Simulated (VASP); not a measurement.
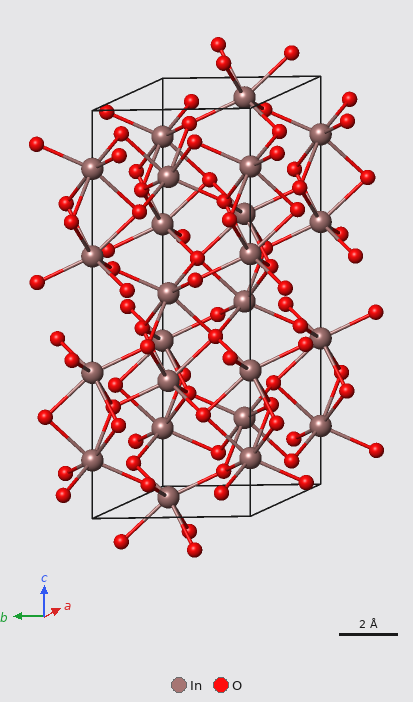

**Figure 1.** The structure as given in the input (ball-and-stick view of the cell 3 times as large as that of the calculation, set on its symmetry axes, seen at an oblique angle; bonded neighbours outside the cell are drawn too). An atom can appear more than once, as a periodic image. Near neighbours in the periodic cell (some may lie outside the picture): In has 6 O at 2.12 to 2.26 Å; O has 4 In at 2.12 to 2.26 Å.

Single-point calculation of In₂O₃ (part 1 of 2)

- system: In₂O₃ (R-3c, 10 atoms in the cell)
- method: Kohn-Sham DFT of a periodic cell, LDA, VASP PAW LDA potentials, recommended, no spin polarisation (VASP 6.6.1)

The structure derives from an entry of the Crystallography Open Database. It belongs to a series of runs on one base structure; here: grid = ENCUT=450 k=4x4x4 ISMEAR=0 SIGMA=0.05 PREC=Normal EDIFF=0.0001 LREAL=Auto ADDGRID=False LASPH=True.

INCAR
```
SYSTEM = In2O3
  PREC = Normal
  ENCUT = 450
  EDIFF = 1E-4
  ISMEAR = 0
  SIGMA = 0.05
  LREAL = Auto
  LASPH = .True.
  NELM = 100
  ALGO = Normal
  ISIF = 2
  LWAVE = .False.
  LCHARG = .False.
  GGA = CA
  ADDGRID = .False.
```

KPOINTS
```
regular mesh
0
Gamma
  4 4 4
  0 0 0
```

POSCAR
```
In2O3
1.0
    2.7435000000      1.5839604635      4.8366666667
   -2.7435000000      1.5839604635      4.8366666667
    0.0000000000     -3.1679209270      4.8366666667
In O
4 6
Direct
    0.8573100000      0.8573100000      0.8573100000
    0.6426900000      0.6426900000      0.6426900000
    0.1426900000      0.1426900000      0.1426900000
    0.3573100000      0.3573100000      0.3573100000
    0.0480000000      0.7500000000      0.4520000000
    0.7500000000      0.4520000000      0.0480000000
    0.4520000000      0.0480000000      0.7500000000
    0.9520000000      0.2500000000      0.5480000000
    0.2500000000      0.5480000000      0.9520000000
    0.5480000000      0.9520000000      0.2500000000
```

Hardware: 1 thread of Intel Xeon (Granite Rapids), 64 GiB of memory available, shared host.

Launch command:
```bash
cat potpaw_LDA.64/In_d/POTCAR potpaw_LDA.64/O/POTCAR > POTCAR
mpirun -np 1 vasp_std > vasp.out
```

OSZICAR
```
N       E                     dE             d eps       ncg     rms          rms(c)
DAV:   1     0.120854473787E+04    0.12085E+04   -0.38506E+04  1352   0.223E+03
DAV:   2     0.164588820491E+03   -0.10440E+04   -0.10106E+04  1448   0.615E+02
DAV:   3    -0.550699397701E+02   -0.21966E+03   -0.21465E+03  1492   0.272E+02
DAV:   4    -0.729484525490E+02   -0.17879E+02   -0.17741E+02  1860   0.817E+01
DAV:   5    -0.732707148042E+02   -0.32226E+00   -0.32171E+00  1776   0.119E+01    0.227E+01
DAV:   6    -0.638162633029E+02    0.94545E+01   -0.42665E+01  2080   0.647E+01    0.196E+01
DAV:   7    -0.638305794438E+02   -0.14316E-01   -0.35910E+00  1592   0.115E+01    0.464E+00
DAV:   8    -0.637232681765E+02    0.10731E+00   -0.33803E-01  2096   0.374E+00    0.238E+00
DAV:   9    -0.636785370819E+02    0.44731E-01   -0.71379E-02  2144   0.325E+00    0.447E-01
DAV:  10    -0.636752609199E+02    0.32762E-02   -0.20773E-02  1976   0.141E+00    0.147E-01
DAV:  11    -0.636754820502E+02   -0.22113E-03   -0.18148E-03  1744   0.256E-01    0.685E-02
DAV:  12    -0.636754412411E+02    0.40809E-04   -0.26051E-04  1136   0.140E-01
   1 F= -.63675441E+02 E0= -.63675441E+02  d E =-.608532E-15
```

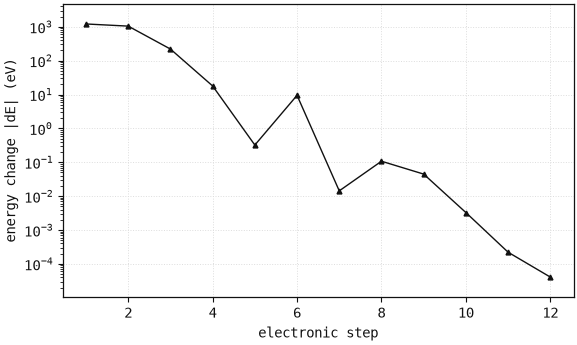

**Figure 2.** Convergence of the self-consistent field: energy change |dE| against the electronic step. It takes 12 electronic steps. The density is held fixed in the first few steps, and dE rises again when its update begins.

Parts of OUTCAR
```
SYSTEM = In2O3
   PREC = Normal
   ENCUT = 450
   EDIFF = 1E-4
   ISMEAR = 0
   LREAL = Auto
   LASPH = .True.
   NELM = 100
   ISIF = 2
   GGA = CA

 Found     13 irreducible k-points:

 Following reciprocal coordinates:
            Coordinates               Weight
  0.000000  0.000000  0.000000      1.000000
  0.250000 -0.000000 -0.000000      6.000000
  0.500000 -0.000000 -0.000000      3.000000
  0.250000  0.250000 -0.000000      6.000000
  0.500000  0.250000  0.000000     12.000000
 -0.250000  0.250000  0.000000      6.000000
   k-points           NKPTS =     13   k-points in BZ     NKDIM =     13   number of bands    NBANDS=     52
   number of dos      NEDOS =    301   number of ions     NIONS =     10
   total plane-waves  NPLWV =  27000
   dimension x,y,z NGX =    30 NGY =   30 NGZ =   30
   dimension x,y,z NGXF=    60 NGYF=   60 NGZF=   60
   ions per type =               4   6
   NGX,Y,Z   is equivalent  to a cutoff of   8.63,  8.63,  8.63 a.u.
   NGXF,Y,Z  is equivalent  to a cutoff of  17.25, 17.25, 17.25 a.u.
 SYSTEM =  In2O3
   PREC   = normal    normal or accurate (medium, high low for compatibility)
   ISTART =      0    job   : 0-new  1-cont  2-samecut
   ICHARG =      2    charge: 1-file 2-atom 10-const
   ISPIN  =      1    spin polarized calculation?
   LNONCOLLINEAR =      F non collinear calculations
   LSORBIT =      F    spin-orbit coupling
   LASPH  =      T    aspherical Exc in radial PAW
   ENCUT  =  450.0 eV  33.07 Ry    5.75 a.u.  10.00 10.00 10.00*2*pi/ulx,y,z
   NELM   =    100;   NELMIN=  2; NELMDL= -5     # of ELM steps
   EDIFF  = 0.1E-03   stopping-criterion for ELM
   LREAL  =      T    real-space projection
   EDIFFG = 0.1E-02   stopping-criterion for IOM
   NSW    =      0    number of steps for IOM
   IBRION =     -1    ionic relax: 0-MD 1-quasi-New 2-CG
   NFREE  =      0    steps in history (QN), initial steepest desc. (CG)
   ISIF   =      2    stress and relaxation
   ISYM   =      2    0-nonsym 1-usesym 2-fastsym
   POTIM  = 0.5000    time-step for ionic-motion
   TEBEG  =    0.0;   TEEND  =   0.0 temperature during run
   PSTRESS=    0.0 pullay stress
   NELECT =      88.0000    total number of electrons
   NUPDOWN=      -1.0000    fix difference up-down
   EMIN   =  10.00;   EMAX   =-10.00  energy-range for DOS
   EFERMI =   0.00;   METHOD = LEGACY
   ISMEAR =     0;   SIGMA  =   0.05  broadening in eV -4-tet -1-fermi 0-gaus
   EFERMI_NEDOS =   21; number of points for ismear=-14 and -15
   IALGO  =     38    algorithm
   IMIX   =      4    mixing-type and parameters
     AMIX     =   0.40;   BMIX     =  1.00
     AMIX_MAG =   1.60;   BMIX_MAG =  1.00
  volume/ion in A,a.u.               =      12.61        85.10
  Fermi-wavevector in a.u.,A,eV,Ry     =   1.452068  2.744010 28.687886  2.108500
  Thomas-Fermi vector in A             =   2.569492
   LORBIT       =      0    0 simple, 1 ext, 2 COOP (PROOUT), +10 PAW based schemes
   GGA     = CA    functional components
   LHFCALC =     F    Hartree Fock is set to
   AEXX    =    0.0000 exact exchange contribution
   IVDW    =     0    specifies the selected vdW correction
   LEPSILON=     F    determine dielectric tensor
   LRPA    =     F    only Hartree local field effects (RPA)
 non-spin polarized calculation
 Gauss-broadening in eV      SIGMA  =   0.05
  energy-cutoff  :      450.00
  volume of cell :      126.11
 maximum number of plane-waves:      2756
   NGX = 19   NGY = 19   NGZ = 19

 number of electron      87.9999829 magnetization

 Free energy of the ion-electron system (eV)
  ---------------------------------------------------
  ext. energy  EPLUGINS =         0.00000000
  ---------------------------------------------------
  free energy    TOTEN  =       -63.67544124 eV

  energy without entropy =      -63.67544124  energy(sigma->0) =      -63.67544124

 E-fermi :   5.5657     XC(G=0): -11.7568     alpha+bet :-14.1700

 val. band max:        5.2957980055   @ k =   0.2500  -0.0000  -0.0000
 cond. band min:       6.5037878953   @ k =   0.0000   0.0000   0.0000
 fundamental gap:      1.2079898898
 Fermi energy:         5.5657031876

 k-point     1 :       0.0000    0.0000    0.0000
  band No.  band energies     occupation
      1     -12.1150      2.00000
      2     -11.1951      2.00000
      3     -11.1951      2.00000
      4     -10.9506      2.00000
      5     -10.9506      2.00000
      6     -10.8447      2.00000
      7      -6.9616      2.00000
      8      -6.9616      2.00000
      9      -6.8006      2.00000
     10      -6.8006      2.00000
     11      -6.7896      2.00000
     12      -6.6648      2.00000
     13      -6.6342      2.00000
     14      -6.6342      2.00000
     15      -6.5834      2.00000
     16      -6.5834      2.00000
     17      -6.5260      2.00000
     18      -6.5260      2.00000
     19      -6.4018      2.00000
     20      -6.4010      2.00000
     21      -6.4010      2.00000
     22      -6.3916      2.00000
     23      -6.0744      2.00000
     24      -6.0744      2.00000
     25      -5.3124      2.00000
     26      -5.3124      2.00000
     27      -0.4840      2.00000
     28      -0.1030      2.00000
     29       1.1619      2.00000
     30       1.1619      2.00000
     31       1.9178      2.00000
     32       2.1776      2.00000
     33       2.6093      2.00000
     34       2.6093      2.00000
     35       2.7246      2.00000
     36       4.4953      2.00000
     37       4.4953      2.00000
     38       4.8062      2.00000
     39       4.9267      2.00000
     40       4.9267      2.00000
     41       5.0235      2.00000
     42       5.0235      2.00000
     43       5.2558      2.00000
     44       5.2558      2.00000
     45       6.5038      0.00000
     46      10.7116      0.00000
     47      11.4088      0.00000
     48      12.4761      0.00000
     49      14.3413      0.00000
     50      14.3432      0.00000
     51      14.3436      0.00000
     52      14.6419      0.00000

 k-point     2 :       0.2500   -0.0000   -0.0000
  band No.  band energies     occupation
      1     -11.9368      2.00000
      2     -11.1721      2.00000
      3     -11.1577      2.00000
      4     -11.1030      2.00000
      5     -10.9911      2.00000
      6     -10.9155      2.00000
      7      -6.9267      2.00000
      8      -6.8953      2.00000
      9      -6.8308      2.00000
     10      -6.8073      2.00000
     11      -6.7608      2.00000
     12      -6.6878      2.00000
     13      -6.6287      2.00000
     14      -6.6085      2.00000
     15      -6.6057      2.00000
     16      -6.6051      2.00000
     17      -6.5369      2.00000
     18      -6.5218      2.00000
     19      -6.4510      2.00000
     20      -6.4035      2.00000
     21      -6.3960      2.00000
     22      -6.2188      2.00000
     23      -6.1408      2.00000
     24      -6.0384      2.00000
     25      -5.5652      2.00000
     26      -5.4118      2.00000
     27      -0.2089      2.00000
     28      -0.0718      2.00000
     29       0.5934      2.00000
     30       1.6650      2.00000
     31       1.8832      2.00000
     32       2.4753      2.00000
     33       2.9323      2.00000
     34       3.0938      2.00000
     35       3.4566      2.00000
     36       3.4729      2.00000
     37       4.1482      2.00000
     38       4.1822      2.00000
     39       4.7179      2.00000
     40       4.7382      2.00000
     41       4.8871      2.00000
     42       4.8961      2.00000
     43       5.1273      2.00000
     44       5.2958      2.00000
     45       8.0916      0.00000
     46      11.1472      0.00000
     47      11.2467      0.00000
     48      11.8780      0.00000
     49      12.9648      0.00000
     50      13.6210      0.00000
     51      14.6040      0.00000
     52      15.0311      0.00000
```
